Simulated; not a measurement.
Molecular dynamics of CH₆NPSi

The run: molecular dynamics of CH₆NPSi. Method and program: RKS PBE-d3bj/def2-SVP.

The geometry comes from this level: PBE0-D4/def2-TZVP. Figures and captions count atoms from 1; the log counts them from 0 in places.

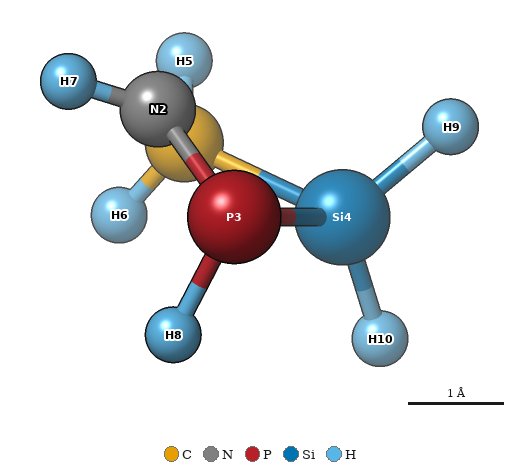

Fig. 1: The input geometry (ball-and-stick view, seen at a tilt; atoms are numbered from 1 in the order of the input).

**Input**
```yaml
crystal:
  periodic: [false, false, false]
  atoms:
    - {symbol: C, position_ang: [-0.518867, 0.753665, -0.280266]}
    - {symbol: N, position_ang: [0.388714, 0.867215, 0.865229]}
    - {symbol: P, position_ang: [0.973882, -0.715978, 1.275863]}
    - {symbol: Si, position_ang: [0.382274, -0.797308, -0.907383]}
    - {symbol: H, position_ang: [-0.525930, 1.647348, -0.910694]}
    - {symbol: H, position_ang: [-1.554234, 0.512422, 0.003585]}
    - {symbol: H, position_ang: [0.126517, 1.500544, 1.609101]}
    - {symbol: H, position_ang: [-0.253054, -1.393608, 1.631476]}
    - {symbol: H, position_ang: [1.493120, -0.499886, -1.848109]}
    - {symbol: H, position_ang: [-0.429222, -1.925515, -1.435801]}
basis:
  gaussian: {orbitals: def2-SVP}
hamiltonian: {xc: {name: PBE}, dispersion: d3bj}
md: {timestep: 0.5 fs, n_steps: 20, ensemble: nvt_langevin, temperature: 1000, initial_velocities: maxwell_boltzmann, friction: 0.01, seed: 876}
```

Run as:
```bash
dft run in.yaml --threads 2 --pin off --events-out ev --progress --plain --max-ram 4352MiB
```

**Log**
```
Functional definition: PBE
  name "PBE"
  cite "Perdew, Burke & Ernzerhof, Phys. Rev. Lett. 77, 3865 (1996) doi:10.1103/PhysRevLett.77.3865"
  parent pbe
  parameter kappa = 0.804
  parameter beta = 0.06672455060314922
  exchange = pbe_x(kappa = kappa, mu = beta*pi^2/3)
  correlation = pbe_c(beta = beta)
1081 factors; their error is unknown
mean field evaluation 1: about -19762.7647 eV, gradient 6.0e1 eV
mean field evaluation 2: about -19703.4232 eV, gradient 1.5e2 eV
mean field evaluation 4: about -19770.8026 eV, gradient 1.4e1 eV
mean field evaluation 8: about -19771.2439 eV, gradient 1.5e-1 eV
mean field evaluation 16: about -19771.1800 eV, gradient 8.5e-4 eV
mean field -19771.17999873 eV, -726.5774635661 hartree, gradient 3.2e-5 eV, S^2 0.000000; 0 other end points of the search recorded, 0 dependent functions left out
the calculation of the forces begins
reference -19771.18003256 eV, -726.5774648093 hartree; 24, 24 occupied and 70, 70 virtual orbitals, 1081 factors
md step     0: t =     0.00 fs  T =   900.0 K  F+E_penalty+E_count = -19771.43392524 eV  E_kin = 1.163340 eV  (28 SCF iters)
these checks for a lower state are left out or cut short: starts, cluster_reference, orbital_swaps, neighbouring_geometries, increment
1081 factors; their error is unknown
mean field -19771.15633486 eV, -726.5765939350 hartree, gradient 1.8e-5 eV, S^2 0.000000; 0 other end points of the search recorded, 0 dependent functions left out
[... from here on the field's lines of each further geometry are left out, up to the last ...]
md step     1: t =     0.50 fs  T =   876.7 K  F+E_penalty+E_count = -19771.41038714 eV  E_kin = 1.133263 eV  (30 SCF iters)
md step     2: t =     1.00 fs  T =   807.2 K  F+E_penalty+E_count = -19771.37445893 eV  E_kin = 1.043329 eV  (30 SCF iters)
md step     3: t =     1.50 fs  T =   787.3 K  F+E_penalty+E_count = -19771.32910079 eV  E_kin = 1.017638 eV  (30 SCF iters)
md step     4: t =     2.00 fs  T =   803.7 K  F+E_penalty+E_count = -19771.27169691 eV  E_kin = 1.038897 eV  (30 SCF iters)
md step     5: t =     2.50 fs  T =   701.4 K  F+E_penalty+E_count = -19771.20298654 eV  E_kin = 0.906571 eV  (30 SCF iters)
md step     6: t =     3.00 fs  T =   634.7 K  F+E_penalty+E_count = -19771.12646314 eV  E_kin = 0.820384 eV  (30 SCF iters)
md step     7: t =     3.50 fs  T =   565.1 K  F+E_penalty+E_count = -19771.04553076 eV  E_kin = 0.730415 eV  (31 SCF iters)
md step     8: t =     4.00 fs  T =   531.1 K  F+E_penalty+E_count = -19770.96574991 eV  E_kin = 0.686458 eV  (31 SCF iters)
md step     9: t =     4.50 fs  T =   468.4 K  F+E_penalty+E_count = -19770.88722066 eV  E_kin = 0.605410 eV  (31 SCF iters)
md step    10: t =     5.00 fs  T =   428.4 K  F+E_penalty+E_count = -19770.81135699 eV  E_kin = 0.553801 eV  (31 SCF iters)
md step    11: t =     5.50 fs  T =   427.8 K  F+E_penalty+E_count = -19770.73745162 eV  E_kin = 0.552944 eV  (30 SCF iters)
md step    12: t =     6.00 fs  T =   361.8 K  F+E_penalty+E_count = -19770.66430933 eV  E_kin = 0.467678 eV  (31 SCF iters)
md step    13: t =     6.50 fs  T =   311.9 K  F+E_penalty+E_count = -19770.60062403 eV  E_kin = 0.403165 eV  (31 SCF iters)
md step    14: t =     7.00 fs  T =   303.1 K  F+E_penalty+E_count = -19770.54908249 eV  E_kin = 0.391793 eV  (31 SCF iters)
md step    15: t =     7.50 fs  T =   312.2 K  F+E_penalty+E_count = -19770.50516316 eV  E_kin = 0.403599 eV  (31 SCF iters)
md step    16: t =     8.00 fs  T =   296.2 K  F+E_penalty+E_count = -19770.47145926 eV  E_kin = 0.382840 eV  (31 SCF iters)
md step    17: t =     8.50 fs  T =   288.3 K  F+E_penalty+E_count = -19770.45400161 eV  E_kin = 0.372708 eV  (31 SCF iters)
md step    18: t =     9.00 fs  T =   295.9 K  F+E_penalty+E_count = -19770.44893598 eV  E_kin = 0.382429 eV  (29 SCF iters)
md step    19: t =     9.50 fs  T =   293.9 K  F+E_penalty+E_count = -19770.45424094 eV  E_kin = 0.379846 eV  (31 SCF iters)
the calculation of the forces begins
reference -19770.21352046 eV, -726.5419461449 hartree; 24, 24 occupied and 70, 70 virtual orbitals, 1081 factors
1081 factors; their error is unknown
mean field evaluation 192: about -19770.2134 eV, gradient 2.4e-1 eV
mean field -19770.21348576 eV, -726.5419448696 hartree, gradient 2.6e-5 eV, S^2 0.000000; 1 other end points of the search recorded, 0 dependent functions left out
the calculation of the forces begins
reference -19770.21352046 eV, -726.5419461449 hartree; 24, 24 occupied and 70, 70 virtual orbitals, 1081 factors
md step    20: t =    10.00 fs  T =   335.3 K  F+E_penalty+E_count = -19770.46740199 eV  E_kin = 0.433380 eV  (29 SCF iters)
```

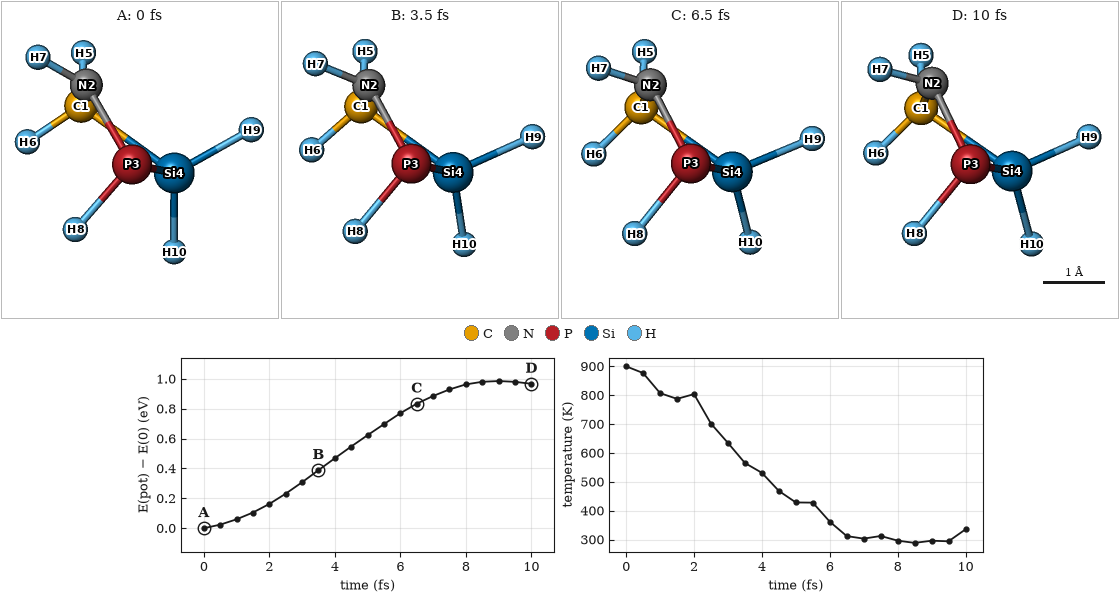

Fig. 2: Frames of the molecular dynamics (ball-and-stick, seen at a tilt) above the curves, on which the letters mark them. The trajectory kept here has 21 frames over 10 fs. The temperature starts at 900 K, ranges from 288 to 900 K and averages 332 K over the second half. The potential energy ends 0.967 eV above its first value. After an unweighted best fit of the last frame on the first, the root-mean-square displacement is 0.16 Å, and H10 has moved furthest (0.27 Å).

```
Total energy: -19770.46743669 eV, -726.5512773941 hartree
Atom 0 at    -0.539268     0.721595    -0.257206 Å, force     0.844304     0.569195     0.410785 eV/Å
Atom 1 at     0.518772     0.853522     0.816403 Å, force    -2.184786     1.433476     0.356770 eV/Å
Atom 2 at     0.975997    -0.713398     1.236487 Å, force     1.843869    -2.941670     1.509883 eV/Å
Atom 3 at     0.352125    -0.769807    -0.851012 Å, force    -0.190979    -2.382064    -3.923985 eV/Å
Atom 4 at    -0.581954     1.622316    -0.850371 Å, force    -0.308135     0.736230    -0.646485 eV/Å
Atom 5 at    -1.533038     0.315430    -0.036497 Å, force    -0.667152     0.305675     0.943824 eV/Å
Atom 6 at     0.217917     1.281965     1.706283 Å, force    -0.098017     0.854151    -0.237887 eV/Å
Atom 7 at    -0.251165    -1.448682     1.651949 Å, force    -0.026248     0.393823    -0.146805 eV/Å
Atom 8 at     1.228516    -0.583938    -2.047519 Å, force     0.936524     0.607412     0.328703 eV/Å
Atom 9 at    -0.361817    -1.865330    -1.776416 Å, force    -0.149379     0.423771     1.405198 eV/Å
Dipole moment:    -0.350047     0.194569     0.149168 e Å
```

**Trajectory as extended XYZ (Å, eV, eV/Å), 10 of the 21 frames kept, from step=0 to step=20**
```
10
Properties=species:S:1:pos:R:3:forces:R:3 step=0 time_fs=0.0 energy=-19771.43393 temperature=900.0
C    -0.5189    0.7537   -0.2803    0.2821   0.0023   0.1876
N     0.3887    0.8672    0.8652    0.0846   0.1943  -0.5033
P     0.9739   -0.7160    1.2759    0.7661  -0.4054   0.4364
Si    0.3823   -0.7973   -0.9074    0.0090  -0.1289  -0.1718
H    -0.5259    1.6473   -0.9107   -0.0503   0.4834  -0.3823
H    -1.5542    0.5124    0.0036   -0.6070  -0.1443   0.0992
H     0.1265    1.5005    1.6091   -0.1336   0.4681   0.5042
H    -0.2531   -1.3936    1.6315   -0.4175  -0.2907   0.1209
H     1.4931   -0.4999   -1.8481    0.2435   0.0661  -0.1852
H    -0.4292   -1.9255   -1.4358   -0.1770  -0.2448  -0.1057
10
Properties=species:S:1:pos:R:3:forces:R:3 step=2 time_fs=1.0 energy=-19771.37446 temperature=807.2
C    -0.5214    0.7526   -0.2776    0.6731  -0.0974   0.1827
N     0.4038    0.8589    0.8616   -0.4859   0.9896   0.0274
P     0.9738   -0.7115    1.2710    0.9456  -0.9119   0.6162
Si    0.3765   -0.7947   -0.8992    0.2862  -0.0577  -0.4485
H    -0.5131    1.6451   -0.9008   -0.1705   0.5903  -0.4617
H    -1.5440    0.4736   -0.0099   -0.8145  -0.0396   0.2538
H     0.1183    1.4713    1.6368    0.0569   0.1171  -0.0371
H    -0.2508   -1.3996    1.6409   -0.3500  -0.2189   0.0712
H     1.4496   -0.5366   -1.8926    0.3725   0.1941  -0.0963
H    -0.3946   -1.9004   -1.4769   -0.5134  -0.5656  -0.1075
10
Properties=species:S:1:pos:R:3:forces:R:3 step=4 time_fs=2.0 energy=-19771.27170 temperature=803.7
C    -0.5231    0.7506   -0.2743    0.5892  -0.0449   0.1401
N     0.4198    0.8517    0.8586   -1.0972   1.6854   0.4754
P     0.9736   -0.7079    1.2659    1.1298  -1.4318   0.8178
Si    0.3712   -0.7926   -0.8908    0.5618  -0.0649  -0.8568
H    -0.5010    1.6481   -0.8972   -0.2862   0.4453  -0.3602
H    -1.5492    0.4343   -0.0227   -0.5171   0.1866   0.2868
H     0.1138    1.4454    1.6624    0.2513  -0.1522  -0.5306
H    -0.2504   -1.4064    1.6449   -0.2817  -0.1377   0.0273
H     1.4106   -0.5691   -1.9380    0.4141   0.2986   0.0751
H    -0.3657   -1.8793   -1.5187   -0.7641  -0.7844  -0.0750
10
Properties=species:S:1:pos:R:3:forces:R:3 step=7 time_fs=3.5 energy=-19771.04553 temperature=565.1
C    -0.5234    0.7458   -0.2697    0.1233   0.2503   0.0139
N     0.4427    0.8439    0.8557   -1.8528   2.3483   0.8270
P     0.9731   -0.7034    1.2585    1.4046  -2.1891   1.1026
Si    0.3645   -0.7886   -0.8799    0.8563  -0.3020  -1.6066
H    -0.4908    1.6581   -0.8971   -0.4179   0.0092  -0.0606
H    -1.5665    0.3797   -0.0401    0.1901   0.5863   0.2883
H     0.1193    1.4063    1.6949    0.4044  -0.2640  -0.9819
H    -0.2495   -1.4208    1.6470   -0.1835   0.0051  -0.0336
H     1.3586   -0.6038   -2.0006    0.4392   0.4375   0.3727
H    -0.3282   -1.8551   -1.5868   -0.9636  -0.8815   0.0782
10
Properties=species:S:1:pos:R:3:forces:R:3 step=9 time_fs=4.5 energy=-19770.88722 temperature=468.4
C    -0.5233    0.7414   -0.2672   -0.0668   0.4843  -0.0745
N     0.4567    0.8415    0.8542   -2.1419   2.4194   0.6633
P     0.9731   -0.7010    1.2528    1.5277  -2.6477   1.2985
Si    0.3615   -0.7856   -0.8738    0.8948  -0.6278  -2.1946
H    -0.4887    1.6618   -0.8983   -0.4744  -0.2282   0.1004
H    -1.5728    0.3499   -0.0489    0.4766   0.7779   0.3263
H     0.1285    1.3780    1.7022    0.3486  -0.0594  -0.8721
H    -0.2521   -1.4329    1.6465   -0.0773   0.1298  -0.0844
H     1.3280   -0.6161   -2.0357    0.4617   0.5107   0.5501
H    -0.3118   -1.8457   -1.6342   -0.9490  -0.7589   0.2869
10
Properties=species:S:1:pos:R:3:forces:R:3 step=11 time_fs=5.5 energy=-19770.73745 temperature=427.8
C    -0.5248    0.7372   -0.2646   -0.1589   0.6498  -0.1369
N     0.4695    0.8404    0.8507   -2.1784   2.1437   0.1270
P     0.9726   -0.6998    1.2480    1.6498  -3.0151   1.4445
Si    0.3588   -0.7820   -0.8684    0.8392  -1.0140  -2.7761
H    -0.4921    1.6619   -0.8966   -0.5053  -0.3424   0.1709
H    -1.5757    0.3267   -0.0542    0.6162   0.8967   0.3887
H     0.1445    1.3434    1.6958    0.1091   0.4311  -0.3151
H    -0.2545   -1.4424    1.6488    0.0028   0.2414  -0.1298
H     1.3002   -0.6234   -2.0639    0.4962   0.5717   0.6890
H    -0.3021   -1.8410   -1.6776   -0.8707  -0.5629   0.5378
10
Properties=species:S:1:pos:R:3:forces:R:3 step=13 time_fs=6.5 energy=-19770.60062 temperature=311.9
C    -0.5265    0.7320   -0.2617   -0.2082   0.8386  -0.1679
N     0.4820    0.8412    0.8462   -2.1176   1.7491  -0.4640
P     0.9726   -0.7000    1.2439    1.7205  -3.2781   1.5709
Si    0.3565   -0.7787   -0.8626    0.7294  -1.4031  -3.3303
H    -0.5056    1.6604   -0.8901   -0.4790  -0.3795   0.1699
H    -1.5765    0.3118   -0.0608    0.6433   0.9229   0.4971
H     0.1645    1.3146    1.6879   -0.1686   0.9241   0.3215
H    -0.2576   -1.4522    1.6522    0.0893   0.3565  -0.1750
H     1.2787   -0.6217   -2.0806    0.5286   0.5984   0.7804
H    -0.3041   -1.8384   -1.7150   -0.7376  -0.3291   0.7975
10
Properties=species:S:1:pos:R:3:forces:R:3 step=16 time_fs=8.0 energy=-19770.47146 temperature=296.2
C    -0.5311    0.7254   -0.2581    0.0028   0.8132  -0.0246
N     0.4989    0.8453    0.8352   -1.9695   1.2090  -0.8942
P     0.9734   -0.7050    1.2394    1.7509  -3.3207   1.6266
Si    0.3537   -0.7745   -0.8564    0.4040  -1.9487  -3.8820
H    -0.5354    1.6465   -0.8706   -0.3999  -0.0254  -0.1194
H    -1.5656    0.3020   -0.0665    0.3184   0.7781   0.7139
H     0.1928    1.2846    1.6816   -0.4335   1.3619   0.8970
H    -0.2616   -1.4571    1.6548    0.1429   0.4493  -0.2054
H     1.2510   -0.6111   -2.0819    0.6580   0.6150   0.7201
H    -0.3202   -1.8495   -1.7583   -0.4742   0.0682   1.1679
10
Properties=species:S:1:pos:R:3:forces:R:3 step=18 time_fs=9.0 energy=-19770.44894 temperature=295.9
C    -0.5350    0.7227   -0.2568    0.3996   0.6981   0.2006
N     0.5097    0.8491    0.8263   -2.0501   1.2292  -0.4386
P     0.9744   -0.7090    1.2375    1.7741  -3.2056   1.5975
Si    0.3522   -0.7717   -0.8534    0.1291  -2.2117  -3.9867
H    -0.5566    1.6339   -0.8569   -0.3572   0.3771  -0.4115
H    -1.5495    0.3058   -0.0566   -0.1557   0.5594   0.8437
H     0.2075    1.2775    1.6912   -0.3312   1.2120   0.5170
H    -0.2598   -1.4561    1.6545    0.1099   0.4588  -0.1962
H     1.2359   -0.6002   -2.0688    0.7965   0.6197   0.5523
H    -0.3389   -1.8565   -1.7737   -0.3151   0.2630   1.3219
10
Properties=species:S:1:pos:R:3:forces:R:3 step=20 time_fs=10.0 energy=-19770.46740 temperature=335.3
C    -0.5393    0.7216   -0.2572    0.8443   0.5692   0.4108
N     0.5188    0.8535    0.8164   -2.1848   1.4335   0.3568
P     0.9760   -0.7134    1.2365    1.8439  -2.9417   1.5099
Si    0.3521   -0.7698   -0.8510   -0.1910  -2.3821  -3.9240
H    -0.5820    1.6223   -0.8504   -0.3081   0.7362  -0.6465
H    -1.5330    0.3154   -0.0365   -0.6672   0.3057   0.9438
H     0.2179    1.2820    1.7063   -0.0980   0.8542  -0.2379
H    -0.2512   -1.4487    1.6519   -0.0262   0.3938  -0.1468
H     1.2285   -0.5839   -2.0475    0.9365   0.6074   0.3287
H    -0.3618   -1.8653   -1.7764   -0.1494   0.4238   1.4052
```

**Key numbers**

| quantity | value |
| --- | --- |
| outcome | finished |
| mean temperature over the second half | 332 K |
| trajectory | 20 steps, 10 fs |
| ensemble | nvt_langevin |
| temperature in the input | 1000 K |
| time step | 0.5 fs |
| potential energy (last step) | −19770.4674 eV |
| mean-field energy (last step) | −19770.2135 eV |
| dispersion energy (last step) | −0.2539 eV |
| SCF solution under orbital rotations (last step) | stable |
| largest force (length of the vector) (last step) | 4.594 eV/Å |
| dipole moment (last step) | 2.05 D |
| hardware | 2 threads of Arm Neoverse V2, 23 GiB of memory available, shared host |
| wall time | 28 s (CPU time 54 s) |
| peak memory | 0.13 GiB |

**Remarks**

So short a trajectory is not equilibrated. The logged temperature at the start can lie below the typed one, since it is counted over all degrees of freedom. The mean temperature stays far from the 1000 K of the thermostat over the second half: the run isn't equilibrated.
